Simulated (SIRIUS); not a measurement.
MnBr2

```
Br Mn
1.0
     3.82000    0.00000    0.00000
    -1.91000    3.30822    0.00000
     0.00000    0.00000    6.19000
Br Mn
2 1
Direct
  0.66800 0.34008 0.75358
  0.34828 0.68237 0.24341
  0.99952 0.99241 0.99940
```

Space group P1; spin-polarised.

Method: Kohn-Sham DFT of a periodic cell, PBE, all-electron FP-LAPW in SIRIUS.

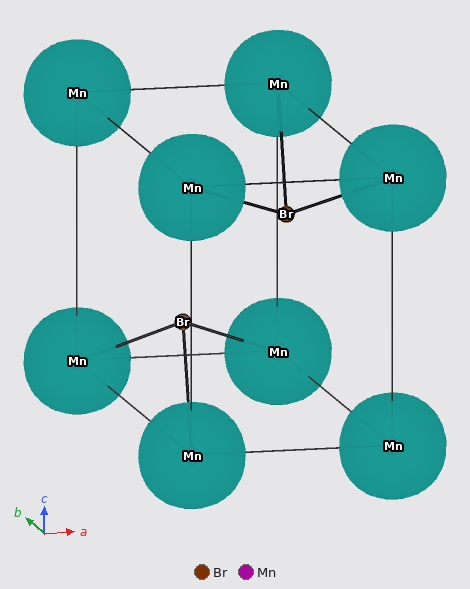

Figure 1. Isosurface of the spin density at +0.15 e/Å³ (teal), seen at an oblique angle. Sticks mark near contacts.

Which atoms carry the moments, and with what signs?

Answer. The spin density sits on Mn: +4.4 μB in one cell of 3 atoms, with smaller moments on other sites: Br (up to +0.13 μB): parallel moments, as they must be, since the calculation's own cell holds one magnetic site. The cell of the calculation (3 atoms) carries 5.0 μB of net spin moment.

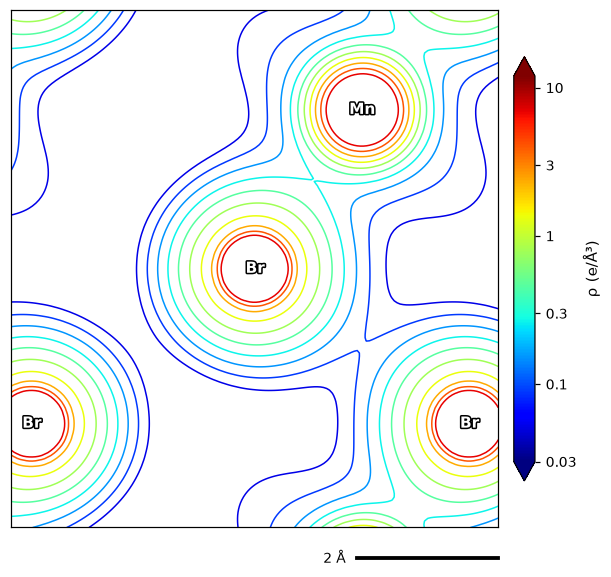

Figure 2. Electron density on the (110) plane of the conventional cell.

What does the map show?

Answer. The plane passes through Br and Mn nuclei. Mn–Br (2.71 Å): ρ at the midpoint is about 0.3 e/Å³, with its minimum of 0.27 e/Å³ about 1.2 Å from Mn. Between the atoms the lowest density in this plane is 0.006 e/Å³.

Metal or insulator at this level of theory?

Answer. It is gapped, with a Kohn–Sham gap of 1.3 eV on the k-point mesh (the band edges may lie off the mesh, which would make the gap smaller).

Time and hardware: the PBE single point behind this (3 atoms in its input) took 8.1 min of wall time on one thread of Arm Neoverse V1. The host was shared with other jobs.
